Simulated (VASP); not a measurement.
# NiI2: a series over U

Wanted: how far the results for NiI2 hang on the Hubbard correction. The start is a cell from a database of measured crystal structures.

Method: PBEsol, spin-polarised from a ferromagnetic start (one magnetic atom a cell); plane waves and PAW (I, Ni), in the first sound run; inputs show where later runs differ, in VASP 6.6.1.

The database entry behind the starting cell differs from later determinations by our own check (an axis about 0.9 % short against later determinations), so it need not match the best structure at ambient conditions.

## 1. Set-up

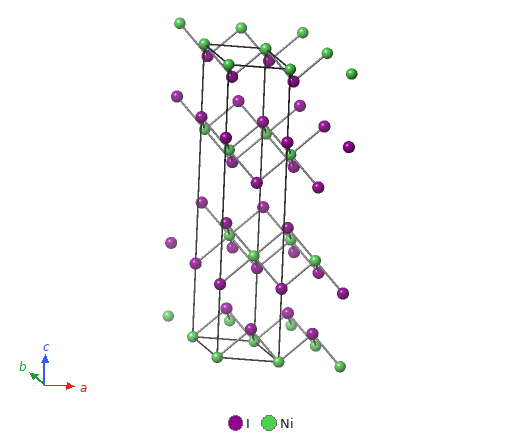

Start, viewed slightly off an axis; iodine purple, nickel green. 2×2×1 cells are drawn. This picture shows the conventional cell, with its axes. Bonds to atoms that aren't drawn are left out. Some periodic images of atoms are drawn too.

Coordinates:

```
I Ni
1.0
     1.94600    1.12352    6.54467
    -1.94600    1.12352    6.54467
     0.00000   -2.24705    6.54467
I Ni
2 1
Direct
  0.75000 0.75000 0.75000
  0.25000 0.25000 0.25000
  0.00000 0.00000 0.00000
```

## 2. Series over U, U 0, J 0

U penalises partly filled orbitals; repeating the run over U shows how far moments and gap depend on it.

INCAR reads:

```
SYSTEM = NiI2
PREC = Accurate
ENCUT = 350
EDIFF = 1E-06
NELM = 150
ISMEAR = 0
SIGMA = 0.05
LREAL = .FALSE.
ALGO = Normal
GGA = PS
NBANDS = 18
ISPIN = 2
MAGMOM = 0 0 1
LASPH = .TRUE.
LMAXMIX = 4
LORBIT = 11
LWAVE = .FALSE.
LCHARG = .FALSE.
KPAR = 2
AMIX = 0.2
BMIX = 1E-04
AMIX_MAG = 0.8
BMIX_MAG = 1E-04
NEDOS = 1200
```

POSCAR reads:

```
NiI2
1.0
    1.9460000000      1.1235236238      6.5446666667
   -1.9460000000      1.1235236238      6.5446666667
    0.0000000000     -2.2470472477      6.5446666667
I Ni
2 1
Direct
    0.7500000000      0.7500000000      0.7500000000
    0.2500000000      0.2500000000      0.2500000000
    0.0000000000      0.0000000000      0.0000000000
```

KPOINTS reads:

```
Automatic mesh
0
Gamma
5 5 5
0 0 0
```

The projector-augmented-wave data sets are I and Ni (PBE family, release 64).

Started as:

```bash
> mpirun -np 2 vasp_std
```

Output:

```text
[banner, memory and clock lines left out]
running    2 mpi-ranks, on    1 nodes
 distrk:  each k-point on    1 cores,    2 groups
 distr:  one band on    1 cores,    1 groups

 POSCAR found type information on POSCAR I Ni
 POSCAR found :  2 types and       3 ions
|                                                                             |
|               ----> ADVICE to this user running VASP <----                  |
|                                                                             |
|     You enforced a specific xc type in the INCAR file but a different       |
|     [... a line on the potential file left out ...]
|     I HOPE YOU KNOW WHAT YOU ARE DOING!                                     |
|                                                                             |

 LDA part: xc-table for (Slater+PW92), standard interpolation
 POSCAR, INCAR and KPOINTS ok, starting setup
 FFT: planning ... GRIDC
 FFT: planning ... GRID_SOFT
 FFT: planning ... GRID
 WAVECAR not read
 entering main loop
       N       E                     dE             d eps       ncg     rms          rms(c)
DAV:   1     0.118505777795E+03    0.11851E+03   -0.75972E+03  1368   0.848E+02
DAV:   2    -0.111951505151E+01   -0.11963E+03   -0.11484E+03  1550   0.208E+02
DAV:   3    -0.102205134235E+02   -0.91010E+01   -0.89529E+01  1748   0.639E+01
DAV:   4    -0.104523389477E+02   -0.23183E+00   -0.23165E+00  1978   0.106E+01
DAV:   5    -0.104544842023E+02   -0.21453E-02   -0.21451E-02  1758   0.949E-01    0.121E+01
DAV:   6    -0.101319551641E+02    0.32253E+00   -0.72999E+00  1514   0.454E+01    0.110E+01
DAV:   7    -0.976519217558E+01    0.36676E+00   -0.13527E+00  1690   0.292E+01    0.602E+00
DAV:   8    -0.978246440099E+01   -0.17272E-01   -0.30114E-01  1744   0.812E+00    0.314E+00
DAV:   9    -0.977454062392E+01    0.79238E-02   -0.70305E-02  2006   0.535E+00    0.215E+00
DAV:  10    -0.977598170192E+01   -0.14411E-02   -0.32022E-02  1556   0.308E+00    0.744E-01
DAV:  11    -0.977594231916E+01    0.39383E-04   -0.93467E-03  1658   0.194E+00    0.155E-01
DAV:  12    -0.977613511939E+01   -0.19280E-03   -0.15231E-03  1502   0.347E-01    0.794E-02
DAV:  13    -0.977613817322E+01   -0.30538E-05   -0.30393E-05  1696   0.441E-02    0.554E-02
DAV:  14    -0.977613569577E+01    0.24774E-05   -0.67695E-06  1648   0.278E-02    0.345E-02
DAV:  15    -0.977613527978E+01    0.41600E-06   -0.31751E-06  1386   0.292E-02
   1 F= -.97761353E+01 E0= -.97756348E+01  d E =-.100097E-02  mag=     1.9138
```

The job ended after 71 s (2 MPI ranks of Intel Xeon Platinum 8259CL at 2.50GHz (Skylake/Cascade Lake), shared host; peak memory 0.61 GiB).

The logs omit lines about the potential files and the build; timing stands in the text.

From OUTCAR (step 2):

```text
ion  position               nearest neighbor table
   1  0.750  0.750  0.750-   3 2.78   3 2.78   3 2.78
   2  0.250  0.250  0.250-   3 2.78   3 2.78   3 2.78
   3  0.000  0.000  0.000-   1 2.78   2 2.78   1 2.78   1 2.78   2 2.78   2 2.78

  LATTYP: Found a trigonal (rhomboedric) cell.
 ALAT       =     6.9196736275
 COS(alpha) =     0.8418225954

 Subroutine GETGRP returns: Found 12 space group operations
 (whereof 12 operations were pure point group operations)

The static configuration has the point symmetry D_3d.

 Found     19 irreducible k-points:

   k-points           NKPTS =     19   k-points in BZ     NKDIM =     19   number of bands    NBANDS=     18

   dimension x,y,z NGX =    42 NGY =   42 NGZ =   42
   dimension x,y,z NGXF=    84 NGYF=   84 NGZF=   84

   ENCUT  =  350.0 eV  25.72 Ry    5.07 a.u.  10.56 10.56 10.56*2*pi/ulx,y,z

   NELECT =      24.0000    total number of electrons

 k-points in reciprocal lattice and weights: Automatic mesh
   0.00000000  0.00000000  0.00000000       0.008
   0.20000000 -0.00000000 -0.00000000       0.048
   0.40000000 -0.00000000 -0.00000000       0.048
   0.20000000  0.20000000 -0.00000000       0.048
   0.40000000  0.20000000 -0.00000000       0.096
  -0.40000000  0.20000000  0.00000000       0.096
  -0.20000000  0.20000000  0.00000000       0.048
   0.40000000  0.40000000 -0.00000000       0.048
  -0.40000000  0.40000000  0.00000000       0.048
[...]
0.40000000  0.40000000  0.40000000       0.016
  -0.40000000  0.40000000  0.40000000       0.048

 average (electrostatic) potential at core
       1 -90.8706       2 -90.8706       3 -86.2023

 E-fermi :   4.9538

 spin component 1
 k-point     1 :       0.0000    0.0000    0.0000
  band No.  band energies     occupation
    ...
      9       4.0921      1.00000
     10       4.2784      1.00000
     11       4.2784      1.00000
     12       4.8641      0.99441
     13       4.8641      0.99441
     14       8.2897      0.00000
     15       9.3117      0.00000
     16      11.2486      0.00000
     17      11.2486      0.00000
     18      12.9689      0.00000

 k-point     2 :       0.2000   -0.0000   -0.0000
  band No.  band energies     occupation
    ...
      9       3.1914      1.00000
     10       3.4175      1.00000
     11       3.9649      1.00000
     12       4.3992      1.00000
     13       4.5901      1.00000
     14       9.1331      0.00000
     15      10.1405      0.00000
     16      11.3980      0.00000
     17      11.9734      0.00000
     18      12.1306      0.00000

 k-point     3 :       0.4000   -0.0000   -0.0000
  band No.  band energies     occupation
    ...
      9       2.8089      1.00000
     10       3.2744      1.00000
     11       3.2791      1.00000
     12       4.0136      1.00000
     13       4.3919      1.00000
     14       8.2682      0.00000
     15       9.6661      0.00000
     16      11.1686      0.00000
     17      11.9636      0.00000
     18      12.6471      0.00000

 k-point     4 :       0.2000    0.2000   -0.0000
  band No.  band energies     occupation
    ...
      9       3.0833      1.00000
     10       3.4331      1.00000
     11       3.8718      1.00000
     12       4.5622      1.00000
     13       4.7256      1.00000
     14       9.0298      0.00000
     15       9.8490      0.00000
     16      11.3114      0.00000
     17      12.1011      0.00000
     18      12.5877      0.00000

 k-point     5 :       0.4000    0.2000   -0.0000
  band No.  band energies     occupation
    ...
      9       3.0363      1.00000
     10       3.2124      1.00000
     11       3.4465      1.00000
     12       3.8573      1.00000
     13       4.5544      1.00000
     14       8.9206      0.00000
     15      10.6010      0.00000
     16      11.2297      0.00000
     17      11.8781      0.00000
     18      12.0838      0.00000

 k-point     6 :      -0.4000    0.2000    0.0000
  band No.  band energies     occupation
    ...
      9       3.0299      1.00000
     10       3.2011      1.00000
     11       3.3115      1.00000
     12       3.7643      1.00000
     13       4.1421      1.00000
     14       8.6737      0.00000
     15      10.3809      0.00000
     16      11.4438      0.00000
     17      11.8468      0.00000
     18      12.0673      0.00000

  Total       -1.4096088     -1.4096088     -2.7582213      0.0000000      0.0000000      0.0000000
  in kB      -26.3054270    -26.3054270    -51.4725715      0.0000000      0.0000000      0.0000000
  external PRESSURE =     -34.6944751 kB  Pullay stress =       0.0000000 kB

  energy-cutoff  :      350.00
  volume of cell :       85.85
      direct lattice vectors                 reciprocal lattice vectors
     1.946000000  1.123523624  6.544666667     0.256937307  0.148342824  0.050932057
    -1.946000000  1.123523624  6.544666667    -0.256937307  0.148342824  0.050932057
     0.000000000 -2.247047248  6.544666667     0.000000000 -0.296685647  0.050932057

 POSITION                                       TOTAL-FORCE (eV/Angst)
 -----------------------------------------------------------------------------------
      0.00000     -0.00000     14.72550         0.000000      0.000000     -1.012531
      0.00000     -0.00000      4.90850         0.000000     -0.000000      1.012531
      0.00000      0.00000      0.00000         0.000000      0.000000      0.000000
 -----------------------------------------------------------------------------------
    total drift:                                0.000000      0.000000     -0.000000

  FREE ENERGIE OF THE ION-ELECTRON SYSTEM (eV)
  ---------------------------------------------------
  free  energy   TOTEN  =        -9.7761352798 eV

  energy  without entropy=       -9.7751343083  energy(sigma->0) =       -9.77563479

 total charge
# of ion       s       p       d       tot
------------------------------------------
    1        1.516   2.705   0.029   4.250
    2        1.516   2.705   0.029   4.250
    3        0.324   0.292   8.255   8.872
--------------------------------------------------
tot          3.356   5.703   8.313  17.372

 magnetization (x)
# of ion       s       p       d       tot
------------------------------------------
    1        0.011   0.222   0.002   0.235
    2        0.011   0.222   0.002   0.235
    3       -0.000  -0.001   1.216   1.214
--------------------------------------------------
tot          0.022   0.442   1.219   1.684

[... 6 further parts left out ...]
```

The cell holds one magnetic atom, so no antiferromagnetic order fits into it. The k-mesh is coarse for a metal. The PAW data sets were made with PBE, which is usual practice but a small mismatch for other functionals. Oxides and halides of Ni are often magnetic insulators, and a metal at this level, without U or exact exchange, may be an artefact.

Numbers from this step:

* electronic cycles: 15
* electrons: 24
* free energy (TOTEN): -9.776 eV
* energy at zero smearing: -9.776 eV
* Fermi energy: 4.954 eV
* moment of the cell, from the last line of the log: 1.91 μB
* metallic: yes

Spin moment in the PAW sphere by atom:

| atom | spin moment in the PAW sphere (μB) |
| --- | --- |
| I1 | 0.23 |
| I2 | 0.23 |
| Ni3 | 1.21 |

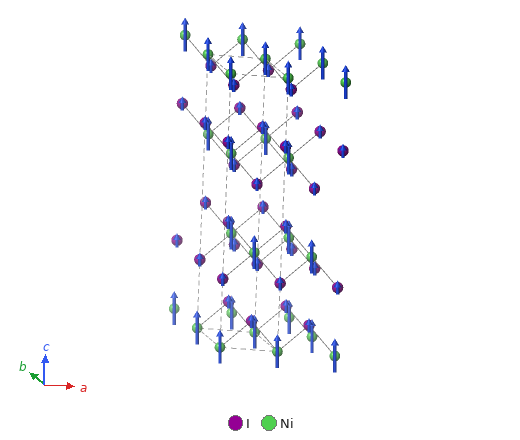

Spin moment in the PAW sphere as arrows, the longest 1.21 μB. Up and down stand for the sign. Arrows give size and sign along the axis of quantisation, drawn up and down the page. Each arrow also spans its atom, so small moments look longer than they are. Bonds to atoms that aren't drawn are left out. 2×2×1 conventional cells are drawn. Some periodic images of atoms are drawn too.

Force by atom:

| atom | x (eV/Å) | y (eV/Å) | z (eV/Å) | size |
| --- | --- | --- | --- | --- |
| I1 | 0.00 | 0.00 | -1.01 | 1.01 |
| I2 | 0.00 | 0.00 | 1.01 | 1.01 |
| Ni3 | 0.00 | 0.00 | 0.00 | 0.00 |

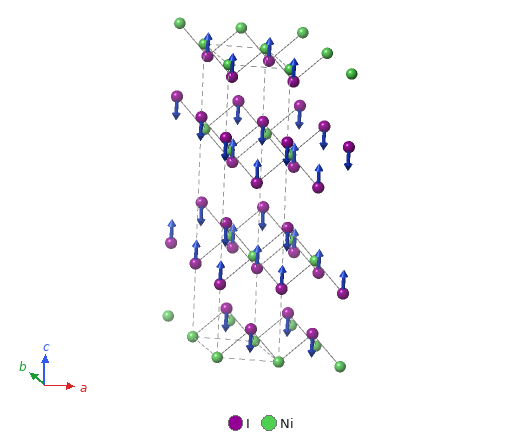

Force as arrows, the longest 1.01 eV/Å. Bonds to atoms that aren't drawn are left out. 2×2×1 conventional cells are drawn. Some periodic images of atoms are drawn too.

Energy at zero smearing: -9.77563 eV.

(Part 1 of 3 ends here.)

[Lines on the potential files, build, host, timing and source positions are cut from VASP's logs without a mark.]

[Logs are printed without paths, hosts, clocks, repeated set-up lines and the standing remarks that a program may print on its own settings, such as how far it seeks lower states.]

[Hosts, paths, dates, database ids (printed as entryN), source tags and the programs' standing remarks are cut or masked in the printed files.]

[Runs that stopped without an error message from VASP are left out.]

[In band tables of VASP the shares of atoms and orbitals are scaled to a sum of 1 inside the atoms' spheres.]
